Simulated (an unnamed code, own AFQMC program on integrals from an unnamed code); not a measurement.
# CH₃S (doublet): AFQMC on the coupled-cluster ladder as a free ligand, def2-TZVP, part 2 of 2

unnamed code, Gaussian basis, and an in-house AFQMC program on its integrals; all values are calculated; def2-TZVP, frozen cores. The steps go on from the part before.

## (9) B2PLYP (unrestricted)

in.yaml reads:

```yaml
crystal:
  periodic: [false, false, false]
  atoms:
    - {symbol: C, position_ang: [-0.201256, 0.798026, -0.521101]}
    - {symbol: S, position_ang: [1.001191, -0.480723, -0.862233]}
    - {symbol: H, position_ang: [0.071831, 1.664417, -1.150061]}
    - {symbol: H, position_ang: [-1.221944, 0.496192, -0.800501]}
    - {symbol: H, position_ang: [-0.171223, 1.129488, 0.527797]}
basis:
  gaussian: {orbitals: def2-TZVP}
magnetization: {spin_polarized: true, initial_magnetization: 1}
hamiltonian: {xc: {name: B2PLYP}}
correlation: {electrons: outside_noble_gas}
```

The run is started by

```
$ dft run in.yaml --threads 1 --pin off --events-out ev --progress --plain --max-ram 8192MiB --backend cpu
```

The log of the run, cut to the lines that bear on the results:

```text
Functional definition: B2PLYP
  name "B2PLYP"
  cite "Grimme, J. Chem. Phys. 124, 034108 (2006) doi:10.1063/1.2148954"
  cite "Becke, Phys. Rev. A 38, 3098 (1988) doi:10.1103/PhysRevA.38.3098"
  cite "Lee, Yang & Parr, Phys. Rev. B 37, 785 (1988) doi:10.1103/PhysRevB.37.785"
[...]
565 factors; integrals over basis functions are off by at most 9.5e-4 eV
[...]
mean field -11913.37755419 eV, -437.8085499392 hartree, gradient 2.1e-6 eV, S^2 0.757275; 2 other end points of the search recorded, 0 dependent functions left out
6 core orbitals not correlated: weight in the atoms' cores, before any rotation towards them, 1.000 or more for the frozen orbitals, at most 0.000 for the correlated occupied ones
reference -11913.37767624 eV, -437.8085544243 hartree; 7, 6 occupied and 73, 74 virtual orbitals, 565 factors
second order -10.53293175 eV of doubles, -0.00000000 eV of singles
Total energy: -11916.22156781 eV, -437.9130655119 hartree
```

Run time: 6 s. Hardware: 1 thread, shared host.

From the report: ⟨S²⟩ of the determinant 0.757 (pure doublet: 0.75).

## (10) Phaseless AFQMC, CISD trial on UHF

It reads the integrals that the CCSD(T) run on this determinant wrote.

The run is started by

```
$ afqmc ham --method phaseless --trial cisd --walkers 1900 --populations 20 --least-time 60 --time-step 0.005 --steps-per-block 50 --equilibration-blocks 28 --max-blocks 4000 --target-error 0.00013 --factor-cut 1e-05 --start spin_pure --seed 4942 --release-times 0.24,0.5,1,1.5 --release-step 0.02 --release-every 3 --taylor-order 6
```

The log of the run:

```text
orbitals 80  electrons 7 6  factors 562 of 565
reference energy -437.14532695 Eh
CCSD correlation -0.35116743 Eh in 10 cycles, weight of the determinant in the CISD state 0.8654
energy of the start -437.495751 Eh
 block  time / (1/Eh)  mean weight  energy / Eh
     1     0.250  1.0003  -437.491003
     2     0.500  0.9997  -437.495577
     3     0.750  0.9996  -437.500451
     4     1.000  0.9997  -437.504314
     5     1.250  0.9995  -437.506085
     6     1.500  1.0004  -437.507551
     7     1.750  0.9996  -437.507696
     8     2.000  1.0003  -437.509268
     9     2.250  0.9998  -437.509513
    10     2.500  0.9992  -437.510802
    13     3.250  0.9998  -437.509582
    17     4.250  0.9997  -437.510833
    21     5.250  0.9996  -437.510337
    25     6.250  1.0000  -437.511819
    29     7.250  1.0000  -437.512615
    33     8.250  1.0006  -437.512131
    37     9.250  0.9997  -437.509985
    41    10.250  1.0001  -437.511956
    45    11.250  0.9998  -437.512271
    49    12.250  1.0002  -437.511220
    53    13.250  0.9995  -437.509961
    57    14.250  1.0004  -437.510178
    61    15.250  1.0002  -437.510214
    65    16.250  1.0002  -437.509719
    69    17.250  1.0001  -437.512060
    73    18.250  1.0005  -437.510722
    77    19.250  0.9997  -437.511745
    81    20.250  0.9996  -437.510159
    85    21.250  0.9999  -437.511836
    89    22.250  1.0003  -437.510002
    93    23.250  1.0000  -437.512082
    97    24.250  0.9999  -437.512143
   101    25.250  0.9998  -437.510967
   105    26.250  0.9999  -437.509598
   109    27.250  1.0000  -437.511170
   113    28.250  0.9999  -437.511284
   117    29.250  1.0001  -437.512213
   121    30.250  1.0004  -437.511050
   125    31.250  0.9996  -437.511311
   129    32.250  0.9998  -437.512369
   133    33.250  0.9993  -437.512741
   137    34.250  1.0000  -437.510765
   141    35.250  1.0003  -437.510099
   145    36.250  1.0002  -437.509228
   149    37.250  1.0000  -437.509568
   153    38.250  1.0002  -437.512969
   157    39.250  1.0004  -437.511216
   161    40.250  0.9995  -437.510402
   165    41.250  1.0003  -437.511521
   169    42.250  0.9998  -437.510628
   173    43.250  1.0003  -437.510098
   177    44.250  1.0000  -437.510130
error from the spread of 20 populations
released: time / (1/Eh)  energy / Eh  error  mean overlap
  0.24  -437.511466  0.000113  0.9988
  0.50  -437.511538  0.000116  0.9976
  1.00  -437.511650  0.000166  0.9970
  1.50  -437.511894  0.000209  0.9919
energy -437.511154 +/- 0.000152 Eh
```

Energy -11905.2850 ± 0.0041 eV. Caveats: constraint bias not in the error.

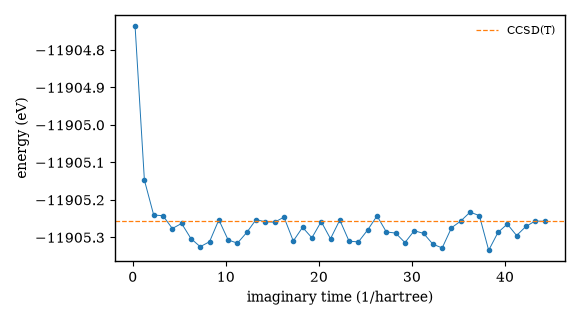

Block energies along the walk.

## (11) Phaseless AFQMC, single-determinant trial on UHF

It reads the integrals that the CCSD(T) run on this determinant wrote.

The run is started by

```
$ afqmc ham --method phaseless --trial hf --walkers 1900 --populations 20 --least-time 40 --time-step 0.005 --steps-per-block 20 --equilibration-blocks 112 --max-blocks 4000 --target-error 0.00063 --factor-cut 1e-05 --start spin_pure --seed 4777 --taylor-order 6
```

The log of the run:

```text
orbitals 80  electrons 7 6  factors 562 of 565
reference energy -437.14532695 Eh
CCSD correlation -0.35116743 Eh in 10 cycles, weight of the determinant in the CISD state 0.8654
energy of the start -437.145566 Eh
 block  time / (1/Eh)  mean weight  energy / Eh
     1     0.100  1.0013  -437.234026
     2     0.200  1.0026  -437.297097
     3     0.300  1.0027  -437.340522
     4     0.400  1.0026  -437.373399
     5     0.500  1.0017  -437.402605
     6     0.600  1.0017  -437.420107
     7     0.700  1.0017  -437.433953
     8     0.800  1.0007  -437.445849
     9     0.900  1.0006  -437.456476
    10     1.000  1.0013  -437.464154
    11     1.100  1.0007  -437.471028
    21     2.100  1.0005  -437.511620
    31     3.100  1.0003  -437.517887
    41     4.100  1.0009  -437.515026
    51     5.100  1.0006  -437.511127
    61     6.100  0.9997  -437.513290
    71     7.100  1.0001  -437.513771
    81     8.100  1.0011  -437.504717
    91     9.100  0.9999  -437.522078
   101    10.100  1.0000  -437.517544
   111    11.100  0.9991  -437.510428
   121    12.100  1.0005  -437.514667
   131    13.100  1.0000  -437.515474
   141    14.100  1.0008  -437.513567
   151    15.100  1.0007  -437.516286
   161    16.100  0.9999  -437.512818
   171    17.100  1.0001  -437.500492
   181    18.100  1.0002  -437.511821
   191    19.100  0.9999  -437.504152
   201    20.100  1.0008  -437.509847
   211    21.100  1.0000  -437.505862
   221    22.100  0.9995  -437.508882
   231    23.100  0.9995  -437.507980
   241    24.100  0.9999  -437.510110
   251    25.100  1.0000  -437.515925
   261    26.100  0.9997  -437.516032
   271    27.100  1.0002  -437.515041
   281    28.100  1.0005  -437.509163
   291    29.100  1.0008  -437.515019
   301    30.100  1.0000  -437.516508
   311    31.100  0.9990  -437.501094
   321    32.100  0.9994  -437.509250
   331    33.100  1.0003  -437.507637
   341    34.100  1.0001  -437.500709
   351    35.100  0.9999  -437.507577
   361    36.100  1.0001  -437.506996
   371    37.100  0.9993  -437.500845
   381    38.100  1.0001  -437.509153
   391    39.100  1.0001  -437.502788
   401    40.100  1.0002  -437.516897
error from the spread of 20 populations
energy -437.509975 +/- 0.000613 Eh
```

Energy -11905.2529 ± 0.0167 eV. Caveats: constraint bias not in the error.

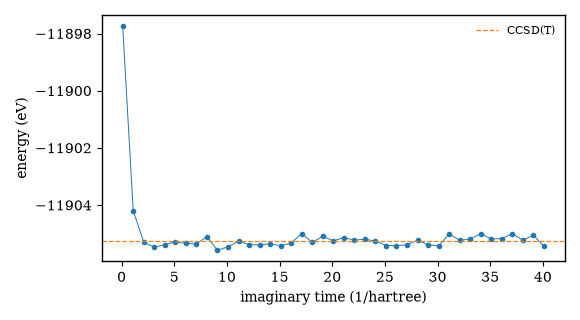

Block energies along the walk.

## (12) Free-projection AFQMC, CISD trial on UHF

It reads the integrals that the CCSD(T) run on this determinant wrote.

The run is started by

```
$ afqmc ham --method free --trial cisd --walkers 1900 --time-step 0.03 --max-blocks 4000 --target-error 0.00025 --factor-cut 1e-05 --seed 6150 --times 0,0.21,0.42,0.81,1.2,1.8,2.4,3 --taylor-order 8
```

The log of the run:

```text
orbitals 80  electrons 7 6  factors 562 of 565
reference energy -437.14532695 Eh
CCSD correlation -0.35116743 Eh in 10 cycles, weight of the determinant in the CISD state 0.8654
repeat  energy at the last time / Eh  error
    10  -437.511619  0.000464
    20  -437.511795  0.000308
    30  -437.511795  0.000258
time / (1/Eh)  energy / Eh  error  mean overlap
  0.00  -437.496441  0.000059  1.1555
  0.21  -437.504395  0.000083  1.1550
  0.42  -437.507717  0.000081  1.1519
  0.81  -437.509934  0.000093  1.1541
  1.20  -437.510974  0.000127  1.1545
  1.80  -437.511302  0.000157  1.1601
  2.40  -437.511515  0.000247  1.1665
  3.00  -437.511771  0.000251  1.1764
energy -437.511771 +/- 0.000251 Eh
```

Energy -11905.3018 ± 0.0068 eV. Caveats: remainder of the start not in the error.

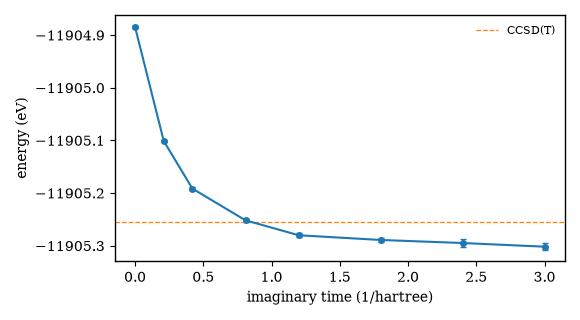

Energy against projection time, with error bars.

## (13) All levels side by side

On the UHF determinant, counted from CCSDT(Q) (a yardstick, not exact):

```
                                                              level  energy (eV)  from CCSDT(Q) (kcal/mol)  statistical error (kcal/mol)
                                                                 HF  -11895.3303                   +229.89                                       
                                                                MP2  -11903.8917                    +32.46                                       
                                                               CCSD  -11904.8861                     +9.53                                       
                                                            CCSD(T)  -11905.2554                     +1.02                                       
                                                           CCSDT(Q)  -11905.2995                      0.00                                       
              Phaseless AFQMC, CISD trial, step 0.005, 1900 walkers  -11905.2850                     +0.33                          0.10
Phaseless AFQMC, single-determinant trial, step 0.005, 1900 walkers  -11905.2529                     +1.07                          0.38
         Free-projection AFQMC, CISD trial, step 0.03, 1900 walkers  -11905.3018                     -0.05                          0.16
```

The functionals' totals stand on their own zeros and serve differences with other points: PBE -11914.583 eV; r2SCAN -11919.379 eV; PBE0 -11915.695 eV; B3LYP -11921.474 eV; wB97M-V -11919.431 eV; B2PLYP -11916.222 eV.

## (14) Summary of results

What follows sums up all 2 parts.

```
                                                      quantity                  value
                                  CCSD(T) on UHF from CCSDT(Q)         +1.02 kcal/mol
              Phaseless AFQMC, CISD trial on UHF from CCSDT(Q)  +0.33 ± 0.10 kcal/mol
Phaseless AFQMC, single-determinant trial on UHF from CCSDT(Q)  +1.07 ± 0.38 kcal/mol
        Free-projection AFQMC, CISD trial on UHF from CCSDT(Q)  -0.05 ± 0.16 kcal/mol
```

**Reading.** On UHF the phaseless walk with the CISD trial lies +0.33 kcal/mol from CCSDT(Q), 4 times its error bar. Free projection has no constraint; at the last time it gives -0.05 ± 0.16 kcal/mol, and from a start that isn't spin pure other spins can mix in. Error bars are statistical and leave out the constraint, the time step and what remains of the start.

Hardware for the timed runs behind this: processor not recorded. The unnamed code was a development build.
